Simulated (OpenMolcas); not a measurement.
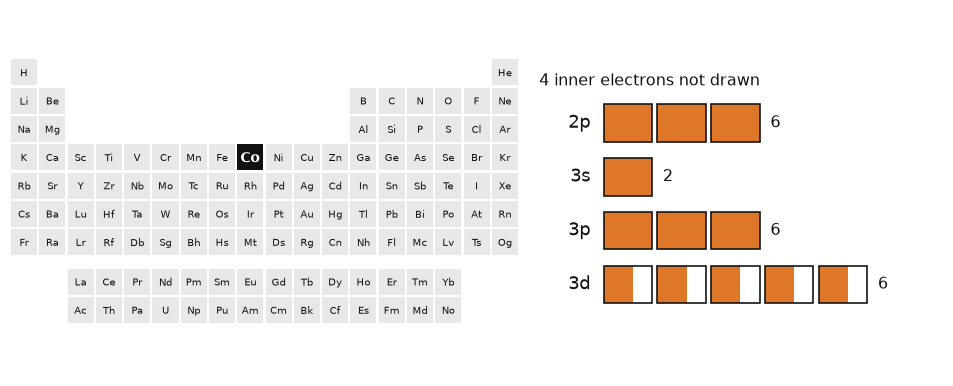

Left, the place of cobalt in the periodic table; right, the outer shells of the leading configuration of the lowest level: a box for each of the 2l + 1 orbitals, shaded by the share of the shell that is filled, with the electron count at the right.

**Co³⁺: multiconfigurational calculation (part 1 of 2)**

System: Co³⁺, among 6 point charges of −2 e at 1.69 Å, trigonal antiprism (D3d), axial distortion 1.09, whose field is part of the energies.
Method: state-averaged CASSCF, active space 6 electrons in the shell 3d, basis ANO-RCC-VTZP, DKH2 scalar Hamiltonian, spin-orbit coupling by RASSI with atomic mean-field integrals (OpenMolcas).

### Summary

- outcome: converged
- energy of the lowest spin-free term: −1401.18532 hartree
- energy of the lowest spin-orbit level: −1401.18570 hartree
- largest spread among components of a term: 0.4 cm⁻¹
- hardware: 1 thread of Arm Neoverse V1, 24 GiB of memory available, shared host
- wall time: 32 s

### Remarks

Without dynamic correlation the splittings between terms come out too large, often by 20 to 50 %. To bear in mind: point charges lack covalency, field too small at true ligand charges; small active space favours high spin, ground spin may be wrong.

### The input
```
&GATEWAY
Coord
1

Co 0.0 0.0 0.0
Basis=ANO-RCC-VTZP
Group=XYZ
NoMove
AngMom=0.0 0.0 0.0
AMFI
XField
3 Angstrom 0
0.000000 1.458570 0.853624 -2.000000
1.263159 -0.729285 0.853624 -2.000000
1.263159 0.729285 -0.853624 -2.000000
&SEWARD
&RASSCF
FileOrb=start.orb
Symmetry=1
Spin=5
nActEl=6 0 0
Inactive=3 6
Ras2=5 0
CIRoot=5 5 1
SDav=5
CIMx=300
Iter=120 100
PrWF=0.3
OrbListing=Nothing
MaxOrb=0
SupSym
1
15 4 5 6 7 8 12 13 14 15 16 17 18 19 20 21
0
>>> COPY $Project.JobIph JOB001
&RASSCF
FileOrb=start.orb
Symmetry=1
Spin=3
nActEl=6 0 0
Inactive=3 6
Ras2=5 0
CIRoot=45 45 1
SDav=45
CIMx=300
Iter=120 100
PrWF=0.3
OrbListing=Nothing
MaxOrb=0
SupSym
1
15 4 5 6 7 8 12 13 14 15 16 17 18 19 20 21
0
>>> COPY $Project.JobIph JOB002
&RASSCF
FileOrb=start.orb
Symmetry=1
Spin=1
nActEl=6 0 0
Inactive=3 6
Ras2=5 0
CIRoot=50 50 1
SDav=50
CIMx=300
Iter=120 100
PrWF=0.3
OrbListing=Nothing
MaxOrb=0
SupSym
1
15 4 5 6 7 8 12 13 14 15 16 17 18 19 20 21
0
>>> COPY $Project.JobIph JOB003
&RASSI
NrOfJobIphs=3 5 45 50
1 2 3 4 5
1 2 3 4 5 6 7 8 9 10 11 12 13 14 15 16 17 18 19 20 21 22 23 24 25 26 27
28 29 30 31 32 33 34 35 36 37 38 39 40 41 42 43 44 45
1 2 3 4 5 6 7 8 9 10 11 12 13 14 15 16 17 18 19 20 21 22 23 24 25 26 27
28 29 30 31 32 33 34 35 36 37 38 39 40 41 42 43 44 45 46 47 48 49 50
IphNames
JOB001
JOB002
JOB003
EJob
SpinOrbit
DIPRint=1.0
SOCoupling=1000.0
Subsets=2
Property=9
'ANGMOM' 1 'ANGMOM' 2 'ANGMOM' 3 'MLTPL  1' 1 'MLTPL  1' 2 'MLTPL  1' 3
'AMFI' 1 'AMFI' 2 'AMFI' 3
SOProperty=3
'ANGMOM' 1 'ANGMOM' 2 'ANGMOM' 3
```

The file start.orb holds starting orbitals from an earlier step. A driver script formed the levels outside the program, from RASSI's spin-orbit matrix and the active-space energies, averaged over the components of each term or state.

Run as:
```bash
OMP_NUM_THREADS=1 MOLCAS_MEM=1689 MOLCAS_PROJECT=a pymolcas a.inp > a.log  # once for each step of the input, in one work folder
```

### Output (extracts)
```
--- SEWARD ---
Basis set label: CO.ANO-RCC...6S5P3D2F1G.

      Electronic valence basis set:
      ------------------
      Associated Effective Charge  27.000000 au
      Associated Actual Charge     27.000000 au
      Nuclear Model: Point charge

      Shell  nPrim  nBasis  Cartesian Spherical Contaminant
         s      21       6        X
         p      15       5        X
         d      10       3                 X
         f       6       2                 X
         g       4       1                 X
                  Relativistic Douglas-Kroll-Hess integrals:
                    - DKH order of Hamiltonian: 2
                    - DKH order of Properties : 0
                  Atomic mean-field integrals
--- RASSCF ---
Wave function specifications:
      -----------------------------

      Number of closed shell electrons          18
      Number of electrons in active shells       6
      Max number of holes in RAS1 space          0
      Max nr of electrons in RAS3 space          0
      Number of inactive orbitals                9
      Number of active orbitals                  5
      Number of secondary orbitals              45
      Spin quantum number                      2.0
      State symmetry                             1
Orbital specifications:
      -----------------------

      Symmetry species                           1   2
                                                ag  au
      Frozen orbitals                            0   0
      Inactive orbitals                          3   6
      Active orbitals                            5   0
      RAS1 orbitals                              0   0
      RAS2 orbitals                              5   0
      RAS3 orbitals                              0   0
      Secondary orbitals                        22  23
      Deleted orbitals                           0   0
      Number of basis functions                 30  29
      Number of CSFs                             5
      Number of root(s) required                 5
      Iter CI   SX   CI       RASSCF       Energy    max ROT     max BLB   max BLB  Level Ln srch  Step   QN
          iter iter root      energy       change     param      element    value   shift minimum  type update
 Nr of preliminary CI iterations:   1
      Total energies have been shifted. Add                -1000.00 au
        1   1   12    0  -400.81640097    0.00E+00  -1.51E-01*   8  16 1  4.57E-01*  0.19   0.00    SX    NO
        2   1   15    0  -401.08510707   -2.69E-01*  6.11E-02    6  12 2  3.28E-01*  0.63   0.00    SX    NO
        3   1   14    0  -401.12701582   -4.19E-02* -2.29E-02    4  10 2 -9.26E-02*  0.44   0.00    SX    NO
        4   1   14    0  -401.13295122   -5.94E-03*  2.21E-02    6  12 2  4.85E-02*  0.52   0.00    SX    NO
        5   1   14    0  -401.13472337   -1.77E-03*  1.26E-02    6  12 2 -2.45E-02*  0.47   0.77    QN   YES
        6   1   13    0  -401.13537074   -6.47E-04*  3.39E-02    6  12 2 -7.47E-03*  0.48   2.00    QN   YES
        7   1   12    0  -401.13592177   -5.51E-04* -1.50E-02    6  14 1 -2.96E-03*  0.47   1.46    LS   YES
        8   1   12    0  -401.13598485   -6.31E-05*  7.70E-03    4  10 2  5.67E-03*  0.46   1.03    QN   YES
        9   1   12    0  -401.13603933   -5.45E-05*  1.35E-02    6  14 1 -2.00E-03*  0.46   2.01    QN   YES
       10   1   12    0  -401.13609343   -5.41E-05* -1.67E-02    5  11 2 -2.53E-03*  0.45   1.63    QN   YES
       11   1   12    0  -401.13614479   -5.14E-05* -3.37E-02    5  11 2 -4.35E-03*  0.45   2.19    QN   YES
       12   1   13    0  -401.13623622   -9.14E-05*  4.84E-02    5  11 2 -5.74E-03*  0.44   1.74    QN   YES
       13   1   14    0  -401.13635671   -1.20E-04*  5.39E-02    6  12 2 -6.76E-03*  0.42   1.36    QN   YES
       14   1   14    0  -401.13651220   -1.55E-04* -3.79E-02    6  12 2 -6.34E-03*  0.40   1.22    QN   YES
       15   1   13    0  -401.13673386   -2.22E-04* -8.90E-03    5  18 1 -1.85E-03*  0.39   1.34    QN   YES
       16   1   14    0  -401.13682076   -8.69E-05* -2.12E-02    4  10 2  3.89E-03*  0.38   1.13    QN   YES
       17   1   12    0  -401.13683990   -1.91E-05*  1.19E-02    3  12 2 -9.50E-04*  0.37   0.78    QN   YES
       18   1   11    0  -401.13685056   -1.07E-05* -1.00E-03    3  12 2  2.14E-04*  0.37   0.93    QN   YES
       19   1    8    0  -401.13685080   -2.44E-07* -4.88E-04    5  11 2 -5.90E-05   0.37   1.10    QN   YES
       20   1    7    0  -401.13685082   -1.71E-08* -1.03E-04    6  12 2 -3.16E-05   0.37   1.31    QN   YES
       21   1    6    0  -401.13685082   -2.14E-09  -5.33E-06    6  14 1  3.96E-06   0.37   1.08    QN   YES
      Convergence after 21 iterations
       22   1    6    0  -401.13685082   -3.66E-11  -5.33E-06    6  14 1  9.53E-07   0.37   1.08    QN   YES
      Natural orbitals and occupation numbers for root  1
      sym 1:   1.000000   1.000000   2.000000   1.000000   1.000000
      Natural orbitals and occupation numbers for root  2
      sym 1:   1.000000   2.000000   1.000000   1.000000   1.000000
      Natural orbitals and occupation numbers for root  3
      sym 1:   1.000000   2.000000   1.000000   1.000000   1.000000
::    RASSCF root number  1 Total energy:  -1401.18532059
::    RASSCF root number  2 Total energy:  -1401.14425361
::    RASSCF root number  3 Total energy:  -1401.14425355
::    RASSCF root number  4 Total energy:  -1401.10521318
::    RASSCF root number  5 Total energy:  -1401.10521316
--- RASSCF ---
Wave function specifications:
      -----------------------------

      Number of closed shell electrons          18
      Number of electrons in active shells       6
      Max number of holes in RAS1 space          0
      Max nr of electrons in RAS3 space          0
      Number of inactive orbitals                9
      Number of active orbitals                  5
      Number of secondary orbitals              45
      Spin quantum number                      1.0
      State symmetry                             1
Orbital specifications:
      -----------------------

      Symmetry species                           1   2
                                                ag  au
      Frozen orbitals                            0   0
      Inactive orbitals                          3   6
      Active orbitals                            5   0
      RAS1 orbitals                              0   0
      RAS2 orbitals                              5   0
      RAS3 orbitals                              0   0
      Secondary orbitals                        22  23
      Deleted orbitals                           0   0
      Number of basis functions                 30  29
      Number of CSFs                            45
      Number of root(s) required                45
      Iter CI   SX   CI       RASSCF       Energy    max ROT     max BLB   max BLB  Level Ln srch  Step   QN
          iter iter root      energy       change     param      element    value   shift minimum  type update
 Nr of preliminary CI iterations:   1
      Total energies have been shifted. Add                -1000.00 au
        1   1   12    0  -400.96383606    0.00E+00  -1.90E-02    8  16 1 -2.30E-02*  0.36   0.00    SX    NO
        2   1   14    0  -400.96454362   -7.08E-04*  9.77E-03    4  12 2 -2.61E-02*  0.31   0.00    SX    NO
        3   1   15    0  -400.96469135   -1.48E-04* -9.31E-03    4  12 2  1.43E-02*  0.34   0.00    SX    NO
        4   1   14    0  -400.96477224   -8.09E-05* -7.24E-03    4  12 2 -1.29E-02*  0.32   0.00    SX    NO
        5   1   14    0  -400.96481491   -4.27E-05*  3.18E-03    4  12 2  9.94E-03*  0.34   0.56    LS   YES
        6   1   11    0  -400.96488973   -7.48E-05*  1.02E-03    8  18 1 -2.44E-04*  0.33   1.01    QN   YES
        7   1   11    0  -400.96489166   -1.93E-06* -1.52E-03    8  18 1 -1.54E-04*  0.33   2.50    LS   YES
        8   1    9    0  -400.96489290   -1.23E-06* -5.54E-04    6  19 1  1.58E-04*  0.33   1.12    QN   YES
        9   1   10    0  -400.96489333   -4.34E-07* -8.27E-04    4  12 2  1.74E-04*  0.33   2.50    LS   YES
       10   1   10    0  -400.96489358   -2.46E-07* -3.82E-04    4  12 2  2.57E-04*  0.33   1.01    QN   YES
       11   1    9    0  -400.96489378   -2.00E-07*  2.98E-04    8  16 1 -1.01E-04*  0.33   1.78    LS   YES
       12   1    9    0  -400.96489382   -4.75E-08*  5.15E-05    4  12 2 -8.82E-05   0.33   1.00    QN   YES
       13   1    8    0  -400.96489384   -1.56E-08* -6.87E-05    4  12 2 -2.24E-05   0.33   1.92    QN   YES
       14   1    7    0  -400.96489385   -7.02E-09   1.80E-05    4  12 2  1.70E-05   0.33   1.14    QN   YES
      Convergence after 14 iterations
       15   1    7    0  -400.96489385   -6.26E-10   1.80E-05    4  12 2  8.93E-06   0.33   1.14    QN   YES
      Natural orbitals and occupation numbers for root  1
      sym 1:   0.578057   0.578040   1.461775   1.920337   1.461790
      Natural orbitals and occupation numbers for root  2
      sym 1:   0.663703   0.794314   1.897137   1.358080   1.286766
      Natural orbitals and occupation numbers for root  3
      sym 1:   0.664582   0.792318   1.351790   1.897072   1.294238
::    RASSCF root number  1 Total energy:  -1401.06250127
::    RASSCF root number  2 Total energy:  -1401.05937575
::    RASSCF root number  3 Total energy:  -1401.05937573
::    RASSCF root number  4 Total energy:  -1401.05064424
::    RASSCF root number  5 Total energy:  -1401.05064419
::    RASSCF root number  6 Total energy:  -1401.04758486
::    RASSCF root number  7 Total energy:  -1401.04303949
::    RASSCF root number  8 Total energy:  -1401.04303941
::    RASSCF root number  9 Total energy:  -1401.02912572
::    RASSCF root number 10 Total energy:  -1401.02912570
::    RASSCF root number 11 Total energy:  -1401.02764076
::    RASSCF root number 12 Total energy:  -1401.02185368
::    RASSCF root number 13 Total energy:  -1401.02185365
::    RASSCF root number 14 Total energy:  -1401.02137003
::    RASSCF root number 15 Total energy:  -1401.01796581
::    RASSCF root number 16 Total energy:  -1401.01796574
::    RASSCF root number 17 Total energy:  -1401.01133169
::    RASSCF root number 18 Total energy:  -1401.00217616
::    RASSCF root number 19 Total energy:  -1401.00217610
::    RASSCF root number 20 Total energy:  -1401.00164471
::    RASSCF root number 21 Total energy:  -1401.00093825
::    RASSCF root number 22 Total energy:  -1400.99533879
::    RASSCF root number 23 Total energy:  -1400.99533873
::    RASSCF root number 24 Total energy:  -1400.98974996
::    RASSCF root number 25 Total energy:  -1400.98855951
::    RASSCF root number 26 Total energy:  -1400.98855944
::    RASSCF root number 27 Total energy:  -1400.96941681
::    RASSCF root number 28 Total energy:  -1400.96941666
::    RASSCF root number 29 Total energy:  -1400.96464515
::    RASSCF root number 30 Total energy:  -1400.95611269
--- RASSCF ---
Wave function specifications:
      -----------------------------

      Number of closed shell electrons          18
      Number of electrons in active shells       6
      Max number of holes in RAS1 space          0
      Max nr of electrons in RAS3 space          0
      Number of inactive orbitals                9
      Number of active orbitals                  5
      Number of secondary orbitals              45
      Spin quantum number                      0.0
      State symmetry                             1
Orbital specifications:
      -----------------------

      Symmetry species                           1   2
                                                ag  au
      Frozen orbitals                            0   0
      Inactive orbitals                          3   6
      Active orbitals                            5   0
      RAS1 orbitals                              0   0
      RAS2 orbitals                              5   0
      RAS3 orbitals                              0   0
      Secondary orbitals                        22  23
      Deleted orbitals                           0   0
      Number of basis functions                 30  29
      Number of CSFs                            50
      Number of root(s) required                50
      Iter CI   SX   CI       RASSCF       Energy    max ROT     max BLB   max BLB  Level Ln srch  Step   QN
          iter iter root      energy       change     param      element    value   shift minimum  type update
 Nr of preliminary CI iterations:   1
      Total energies have been shifted. Add                -1000.00 au
        1   1   11    0  -400.87946339    0.00E+00  -8.18E-03    5  13 1 -9.62E-03*  0.33   0.00    SX    NO
        2   1   13    0  -400.87963873   -1.75E-04*  7.14E-03    4  12 2 -1.36E-02*  0.31   0.00    SX    NO
        3   1   14    0  -400.87968560   -4.69E-05* -4.41E-03    4  12 2  8.92E-03*  0.32   0.00    SX    NO
        4   1   13    0  -400.87971658   -3.10E-05* -5.84E-03    4  12 2 -8.04E-03*  0.31   0.00    SX    NO
        5   1   14    0  -400.87973716   -2.06E-05* -3.03E-03    4  12 2  7.12E-03*  0.32   0.56    SX   YES
        6   1   13    0  -400.87975532   -1.82E-05*  4.25E-03    4  12 2 -5.65E-03*  0.31   0.57    SX   YES
        7   1   14    0  -400.87976739   -1.21E-05* -2.02E-03    4  12 2  5.01E-03*  0.32   0.57    SX   YES
        8   1   12    0  -400.87977622   -8.82E-06* -3.08E-03    4  12 2 -3.97E-03*  0.32   0.57    SX   YES
        9   1   13    0  -400.87978238   -6.17E-06*  1.40E-03    4  12 2  3.59E-03*  0.32   0.57    SX   YES
       10   1   12    0  -400.87978697   -4.59E-06*  2.26E-03    4  12 2 -2.86E-03*  0.32   0.57    SX   YES
        ...
       25   1    8    0  -400.87980039   -2.41E-07* -4.28E-04    7  14 1 -2.68E-05   0.32   1.50    QN   YES
       26   1    9    0  -400.87980047   -8.94E-08* -1.94E-04    4  12 2  7.04E-05   0.32   1.39    QN   YES
       27   1    8    0  -400.87980049   -1.59E-08* -2.26E-05    4  12 2  2.72E-05   0.32   1.15    QN   YES
       28   1    5    0  -400.87980049   -6.59E-10   4.32E-06    4  12 2  3.48E-06   0.32   1.13    QN   YES
      Convergence after 28 iterations
       29   1    5    0  -400.87980049   -4.43E-11   4.32E-06    5  11 2 -8.02E-07   0.32   1.13    QN   YES
      Natural orbitals and occupation numbers for root  1
      sym 1:   1.811600   1.811586   0.208393   1.960035   0.208385
      Natural orbitals and occupation numbers for root  2
      sym 1:   1.370868   1.370748   0.636299   1.985903   0.636181
      Natural orbitals and occupation numbers for root  3
      sym 1:   1.773686   1.919869   0.267236   1.177282   0.861927
::    RASSCF root number  1 Total energy:  -1401.01865183
::    RASSCF root number  2 Total energy:  -1401.01060477
::    RASSCF root number  3 Total energy:  -1401.00342281
::    RASSCF root number  4 Total energy:  -1401.00342230
::    RASSCF root number  5 Total energy:  -1400.99361091
::    RASSCF root number  6 Total energy:  -1400.98963380
::    RASSCF root number  7 Total energy:  -1400.98963210
::    RASSCF root number  8 Total energy:  -1400.97720960
::    RASSCF root number  9 Total energy:  -1400.97720945
::    RASSCF root number 10 Total energy:  -1400.97122092
::    RASSCF root number 11 Total energy:  -1400.96533533
::    RASSCF root number 12 Total energy:  -1400.96086286
::    RASSCF root number 13 Total energy:  -1400.96086193
::    RASSCF root number 14 Total energy:  -1400.95514838
::    RASSCF root number 15 Total energy:  -1400.95514828
::    RASSCF root number 16 Total energy:  -1400.95509067
::    RASSCF root number 17 Total energy:  -1400.95166276
::    RASSCF root number 18 Total energy:  -1400.94296062
::    RASSCF root number 19 Total energy:  -1400.94296010
::    RASSCF root number 20 Total energy:  -1400.93852321
::    RASSCF root number 21 Total energy:  -1400.93852049
::    RASSCF root number 22 Total energy:  -1400.93353131
::    RASSCF root number 23 Total energy:  -1400.93110270
::    RASSCF root number 24 Total energy:  -1400.93110216
::    RASSCF root number 25 Total energy:  -1400.92081436
::    RASSCF root number 26 Total energy:  -1400.91515719
::    RASSCF root number 27 Total energy:  -1400.91175251
::    RASSCF root number 28 Total energy:  -1400.90827611
::    RASSCF root number 29 Total energy:  -1400.90827569
::    RASSCF root number 30 Total energy:  -1400.89392222
```

(Continued in part 2.)
